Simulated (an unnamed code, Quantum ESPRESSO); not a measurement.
## ZnS (F-43m): third-order response

Wanted: vibrational spectra of ZnS (F-43m) from linear and non-linear response.

Method: DFT LDA, scalar-relativistic, plane waves, PseudoDojo norm-conserving pseudopotentials, in Quantum ESPRESSO 8.0 development, patched.

The experiments to compare with:

For ZnS, sphalerite (zinc blende) (untreated commercial multispectral-grade CVD/HIP polycrystalline window), “On the Surface Hardening of Zinc Sulfide Windows by Gallium Sulfide” (2024, pmc:11595366) gives, by powder X-ray diffraction: lattice constant a (cubic a, untreated; bracketed figure appears to be the next digit …) 5.411 Å [commercial polycrystalline ceramic window; bracketed digit ambiguous (next digit or …].

“Electronic, vibrational, and thermodynamic properties of ZnS (zincblende and rocksalt structure)” (2009, arxiv:0911.5022) quotes from earlier work for ZnS, zincblende (literature value, sample not described, 19 K): band gap (direct gap E0 at Gamma) 3.85 eV [literature value at 19 K; includes electron-phonon renormalization, which the paper puts …].

The database entry behind the starting cell differs from later determinations by our own check (about 0.1 % short), so it need not match the best structure at ambient conditions.

### 1. The starting structure

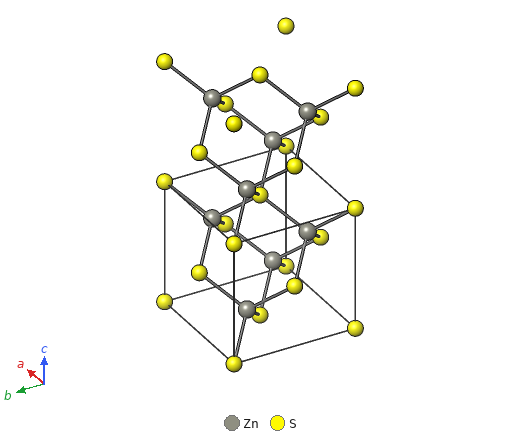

The starting structure, seen from a free direction (zinc grey, sulfur yellow). 1×1×2 cells are drawn. This picture shows the conventional cell, with its axes. Bonds to atoms that aren't drawn are left out. Some periodic images of atoms are drawn too.

Coordinates:

```
CELL_PARAMETERS angstrom
-2.70200 0.00000 2.70200
0.00000 2.70200 2.70200
-2.70200 2.70200 0.00000
ATOMIC_POSITIONS crystal
Zn 0.25000 0.25000 0.25000
S 0.00000 0.00000 0.00000
```

### 2. A first look

Before anything dear is run, a loose run with smearing shows whether this is a metal and how far the cell is from rest.

Contents of probe.in:

```
 &control
    calculation='scf',
    prefix='x',
    outdir='./tmp',
    pseudo_dir='./pseudo',
    tprnfor=.true.,
    tstress=.true.,
    verbosity='high',
 /
 &system
    ibrav=2,
    celldm(1)=10.21207998,
    nat=2,
    ntyp=2,
    ecutwfc=84.0,
    occupations='smearing',
    smearing='gaussian',
    degauss=0.01,
 /
 &electrons
    conv_thr=1.0d-07,
    mixing_beta=0.7,
    electron_maxstep=100,
 /
ATOMIC_SPECIES
 Zn     65.3800  Zn.upf
 S      32.0600  S.upf
ATOMIC_POSITIONS crystal
 Zn     0.250000000   0.250000000   0.250000000
 S      0.000000000   0.000000000   0.000000000
K_POINTS automatic
 6 6 6 0 0 0
```

On the command line:

```console
$ OMP_NUM_THREADS=1 mpirun -n 8 pw.x -nk 8 -in probe.in > probe.out
```

The log of the run:

```text
[banners, grids, parts of the stress and lines that vanish by symmetry left out]
Program PWSCF v.8.0dev
     WARNING: in Zn.upf r*V + 2Z of the local potential grows by 2.5E-04 Ry bohr beyond 6 bohr.
     This is noise, and it is removed from  9.08 to  12.95 bohr, as mend_local_tail asks.
[...]
kinetic-energy cutoff     =      84.0000  Ry
     charge density cutoff     =     336.0000  Ry
     scf convergence threshold =      1.0E-07
[...]
Exchange-correlation= SLA-PW-NOGX-NOGC
                           (   1   4   0   0   0   0   0)
[...]
24 Sym. Ops. (no inversion) found
[...]
(     0          1          0      )
                  (     0          0          1      )
[...]
(  0.0000000  1.0000000  0.0000000 )
                  (  0.0000000  0.0000000  1.0000000 )
[...]
(  0.0000000  1.0000000  0.0000000 )
[...]
(    -1          0          1      )
                  (    -1          0          0      )
[...]
(  0.0000000  0.0000000  1.0000000 )
                  (  0.0000000 -1.0000000  0.0000000 )
[...]
number of k points=    16  Gaussian smearing, width (Ry)=  0.0100
[...]
End of self-consistent calculation
[...]
the Fermi energy is     8.2184 ev
!    total energy              =    -440.07894004 Ry
[...]
convergence has been achieved in   7 iterations
[...]
atom    1 type  1   force =     0.00000000    0.00000000    0.00000000
     atom    2 type  2   force =     0.00000000    0.00000000    0.00000000
[...]
Total force =     0.000000     Total SCF correction =     0.000000
[...]
total   stress  (Ry/bohr**3)                   (kbar)     P=      -45.70
[...]
XML data file, charge density, pseudopotentials, collected wavefunctions

   JOB DONE.
```

Run time: 4.5 s. Hardware: 8 MPI ranks of Intel Xeon at 2.70GHz, shared host; 33 s of CPU time.

Read from the output:

```yaml
volume_per_atom: 19.73 Å³
pressure: -4.57 GPa
gap_on_the_k_mesh: 1.857 eV
```

A gap of 1.9 eV opens on this mesh, so the crystal is taken as an insulator; the start stands at -4.6 GPa.

### 3. Relaxation

Frequencies change by per cents with a per cent of volume, so the structure is first brought to rest at this level of theory.

Contents of relax.in:

```
 &control
    calculation='vc-relax',
    prefix='x',
    outdir='./tmp',
    pseudo_dir='./pseudo',
    tprnfor=.true.,
    tstress=.true.,
    forc_conv_thr=2.0d-05,
    etot_conv_thr=1.0d-07,
    nstep=40,
 /
 &system
    ibrav=2,
    celldm(1)=10.21207998,
    nat=2,
    ntyp=2,
    ecutwfc=84.0,
    occupations='fixed',
    nbnd=15,
 /
 &electrons
    conv_thr=1.0d-11,
    mixing_beta=0.7,
    electron_maxstep=100,
 /
 &ions
 /
 &cell
    press_conv_thr=0.2,
 /
ATOMIC_SPECIES
 Zn     65.3800  Zn.upf
 S      32.0600  S.upf
ATOMIC_POSITIONS crystal
 Zn     0.250000000   0.250000000   0.250000000
 S      0.000000000   0.000000000   0.000000000
K_POINTS automatic
 10 10 10 0 0 0
```

On the command line:

```console
$ OMP_NUM_THREADS=1 mpirun -n 8 pw.x -nk 8 -in relax.in > relax.out
```

The log of the run:

```text
[banners, grids, parts of the stress and lines that vanish by symmetry left out]
[banner, memory and clock lines left out]
Program PWSCF v.8.0dev

[...]
kinetic-energy cutoff     =      84.0000  Ry
     charge density cutoff     =     336.0000  Ry
     scf convergence threshold =      1.0E-11
[...]
energy convergence thresh.=      1.0E-07
     force convergence thresh. =      2.0E-05
     press convergence thresh. =      2.0E-01
     Exchange-correlation= SLA-PW-NOGX-NOGC
                           (   1   4   0   0   0   0   0)
[...]
24 Sym. Ops. (no inversion) found
[...]
number of k points=    47
[...]
End of self-consistent calculation
[...]
highest occupied, lowest unoccupied level (ev):     7.0302    8.8888
!    total energy              =    -440.07921911 Ry
[...]
convergence has been achieved in  10 iterations
[...]
atom    1 type  1   force =     0.00000000    0.00000000    0.00000000
     atom    2 type  2   force =     0.00000000    0.00000000    0.00000000
     Total force =     0.000000     Total SCF correction =     0.000000
[...]
total   stress  (Ry/bohr**3)                   (kbar)     P=      -46.20
[...]
number of bfgs steps    =   0
[...]
CELL_PARAMETERS (alat= 10.21207998)
[...]
ATOMIC_POSITIONS (crystal)
Zn               0.2500000000        0.2500000000        0.2500000000
S                0.0000000000        0.0000000000        0.0000000000
[...]
New effective cutoffs (rho, wfc):  339.96   85.33
[...]
End of self-consistent calculation
[...]
highest occupied, lowest unoccupied level (ev):     7.3781    9.3405
!    total energy              =    -440.08083577 Ry
[...]
convergence has been achieved in   8 iterations
[...]
atom    1 type  1   force =     0.00000000    0.00000000    0.00000000
     atom    2 type  2   force =     0.00000000    0.00000000    0.00000000
     Total force =     0.000000     Total SCF correction =     0.000000
[...]
total   stress  (Ry/bohr**3)                   (kbar)     P=      -29.87
[...]
number of bfgs steps    =   1
[...]
CELL_PARAMETERS (alat= 10.21207998)
[...]
ATOMIC_POSITIONS (crystal)
Zn               0.2500000000        0.2500000000        0.2500000000
S                0.0000000000        0.0000000000        0.0000000000
[...]
New effective cutoffs (rho, wfc):  348.18   87.39
[...]
End of self-consistent calculation
[...]
highest occupied, lowest unoccupied level (ev):     7.9231   10.0454
!    total energy              =    -440.08183995 Ry
[...]
convergence has been achieved in   8 iterations
[...]
atom    1 type  1   force =     0.00000000    0.00000000   -0.00000000
     atom    2 type  2   force =     0.00000000   -0.00000000    0.00000000
     Total force =     0.000000     Total SCF correction =     0.000000
[...]
total   stress  (Ry/bohr**3)                   (kbar)     P=       -1.47
[...]
number of bfgs steps    =   2
[...]
CELL_PARAMETERS (alat= 10.21207998)
[...]
ATOMIC_POSITIONS (crystal)
[...]
New effective cutoffs (rho, wfc):  348.60   87.50
[...]
End of self-consistent calculation
[...]
highest occupied, lowest unoccupied level (ev):     7.9515   10.0820
!    total energy              =    -440.08184210 Ry
[...]
convergence has been achieved in   7 iterations
[...]
atom    1 type  1   force =     0.00000000    0.00000000   -0.00000000
     atom    2 type  2   force =     0.00000000    0.00000000    0.00000000
     Total force =     0.000000     Total SCF correction =     0.000000
[...]
total   stress  (Ry/bohr**3)                   (kbar)     P=        0.10
[...]
number of bfgs steps    =   3
[...]
CELL_PARAMETERS (alat= 10.21207998)
[...]
ATOMIC_POSITIONS (crystal)
[...]
New effective cutoffs (rho, wfc):  348.58   87.49
[...]
End of self-consistent calculation
[...]
highest occupied, lowest unoccupied level (ev):     7.9498   10.0797
!    total energy              =    -440.08184210 Ry
[...]
convergence has been achieved in   5 iterations
[...]
atom    1 type  1   force =     0.00000000    0.00000000   -0.00000000
     atom    2 type  2   force =     0.00000000    0.00000000    0.00000000
     Total force =     0.000000     Total SCF correction =     0.000000
[...]
total   stress  (Ry/bohr**3)                   (kbar)     P=       -0.00
[...]
bfgs converged in   5 scf cycles and   4 bfgs steps
[...]
End of BFGS Geometry Optimization
     Final enthalpy           =    -440.0818421049 Ry
     File ./tmp/x.bfgs deleted, as requested
[...]
CELL_PARAMETERS (alat= 10.21207998)
[...]
ATOMIC_POSITIONS (crystal)
Zn               0.2500000000        0.2500000000        0.2500000000
S                0.0000000000       -0.0000000000       -0.0000000000
[...]
Final scf calculation at the relaxed structure.
[...]
kinetic-energy cutoff     =      84.0000  Ry
     charge density cutoff     =     336.0000  Ry
     scf convergence threshold =      1.0E-13
[...]
press convergence thresh. =      2.0E-01
     Exchange-correlation= SLA-PW-NOGX-NOGC
                           (   1   4   0   0   0   0   0)
[...]
24 Sym. Ops. (no inversion) found
[...]
number of k points=    47
[...]
End of self-consistent calculation
[...]
highest occupied, lowest unoccupied level (ev):     7.9498   10.0797
!    total energy              =    -440.08184037 Ry
[...]
convergence has been achieved in  12 iterations
[...]
atom    1 type  1   force =     0.00000000    0.00000000    0.00000000
     atom    2 type  2   force =     0.00000000    0.00000000   -0.00000000
     Total force =     0.000000     Total SCF correction =     0.000000
[...]
total   stress  (Ry/bohr**3)                   (kbar)     P=        0.00
[...]
XML data file, charge density, pseudopotentials, collected wavefunctions
```

Elapsed: 48 s, on 8 MPI ranks.

The steps of the relaxation:

| step | energy less that of the first step (eV) | largest force (eV/Å) | pressure (GPa) | volume (Å³) |
| --- | --- | --- | --- | --- |
| 1 | 0.0000 | 0.0000 | -4.62 | 39.45 |
| 2 | -0.0220 | 0.0000 | -2.99 | 38.53 |
| 3 | -0.0357 | 0.0000 | -0.15 | 37.18 |
| 4 | -0.0357 | 0.0000 | 0.01 | 37.11 |
| 5 | -0.0357 | 0.0000 | 0.00 | 37.11 |
| 6 | -0.0357 | 0.0000 | 0.00 | 37.11 |

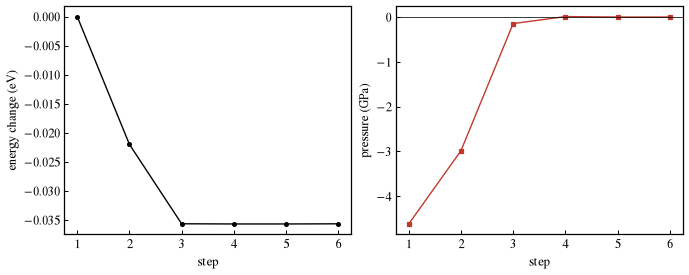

Energy and pressure along the relaxation.

| conventional cell, symmetrised | before | after | change |
| --- | --- | --- | --- |
| a (Å) | 5.404 | 5.295 | -2.0 % |
| b (Å) | 5.404 | 5.295 | -2.0 % |
| c (Å) | 5.404 | 5.295 | -2.0 % |
| volume (Å³/atom) | 19.73 | 18.56 | -5.9 % |

Final coordinates:

```xyz
2
Lattice="-2.6475 0.0000 2.6475 0.0000 2.6475 2.6475 -2.6475 2.6475 0.0000" Properties=species:S:1:pos:R:3 pbc="T T T"
Zn   -1.3237    1.3237    1.3237
S     0.0000    0.0000    0.0000
```

The last row of the table of steps is pw.x's closing run on a basis chosen anew for the final cell, so its energy can jump.

Numbers from this step:

```
volume per atom   : 18.56 Å³
pressure          : 0 GPa
gap on the k-mesh : 2.130 eV
```

The volume changes by -5.9 % from the cell with which this run began.

### 4. Ground state

The response is built on this ground state, so it is converged far tighter than an energy would need. With a gap, occupations are fixed, which also allows the response to an electric field.

Contents of scf.in:

```
 &control
    calculation='scf',
    prefix='x',
    outdir='./tmp',
    pseudo_dir='./pseudo',
    tprnfor=.true.,
    tstress=.true.,
 /
 &system
    ibrav=2,
    celldm(1)=10.00592427,
    nat=2,
    ntyp=2,
    ecutwfc=84.0,
    occupations='fixed',
    nbnd=15,
 /
 &electrons
    conv_thr=1.0d-12,
    mixing_beta=0.7,
    electron_maxstep=100,
 /
ATOMIC_SPECIES
 Zn     65.3800  Zn.upf
 S      32.0600  S.upf
ATOMIC_POSITIONS crystal
 Zn     0.250000000   0.250000000   0.250000000
 S      0.000000000   0.000000000   0.000000000
K_POINTS automatic
 12 12 12 0 0 0
```

On the command line:

```console
$ OMP_NUM_THREADS=1 mpirun -n 8 pw.x -nk 8 -in scf.in > scf.out
```

The log of the run:

```text
[banners, grids, parts of the stress and lines that vanish by symmetry left out]
[banner, memory and clock lines left out]
Program PWSCF v.8.0dev

[...]
kinetic-energy cutoff     =      84.0000  Ry
     charge density cutoff     =     336.0000  Ry
     scf convergence threshold =      1.0E-12
[...]
Exchange-correlation= SLA-PW-NOGX-NOGC
                           (   1   4   0   0   0   0   0)
[...]
24 Sym. Ops. (no inversion) found
[...]
number of k points=    72
[...]
End of self-consistent calculation
[...]
highest occupied, lowest unoccupied level (ev):     7.9497   10.0797
!    total energy              =    -440.08184362 Ry
[...]
convergence has been achieved in  11 iterations
[...]
atom    1 type  1   force =    -0.00000000   -0.00000000    0.00000000
     atom    2 type  2   force =     0.00000000   -0.00000000    0.00000000
     Total force =     0.000000     Total SCF correction =     0.000000
[...]
total   stress  (Ry/bohr**3)                   (kbar)     P=        0.01
[...]
XML data file, charge density, pseudopotentials, collected wavefunctions
```

Elapsed: 15 s, on 8 MPI ranks; 1.9 min of CPU time.

This step gave:

| Property | Result |
| --- | --- |
| pressure | 0.001 GPa |

The cell stands at 0.001 GPa, close enough for phonons.

(Part 1 of 3 ends here.)

[Host names and launcher messages were left out of these logs when they were recorded.]

[Logs are printed without paths, hosts, clocks, repeated set-up lines and the standing remarks that a program may print on its own settings, such as how far it seeks lower states.]

[Hosts, paths, dates, database ids (printed as entryN), source tags and the programs' standing remarks are cut or masked in the printed files.]
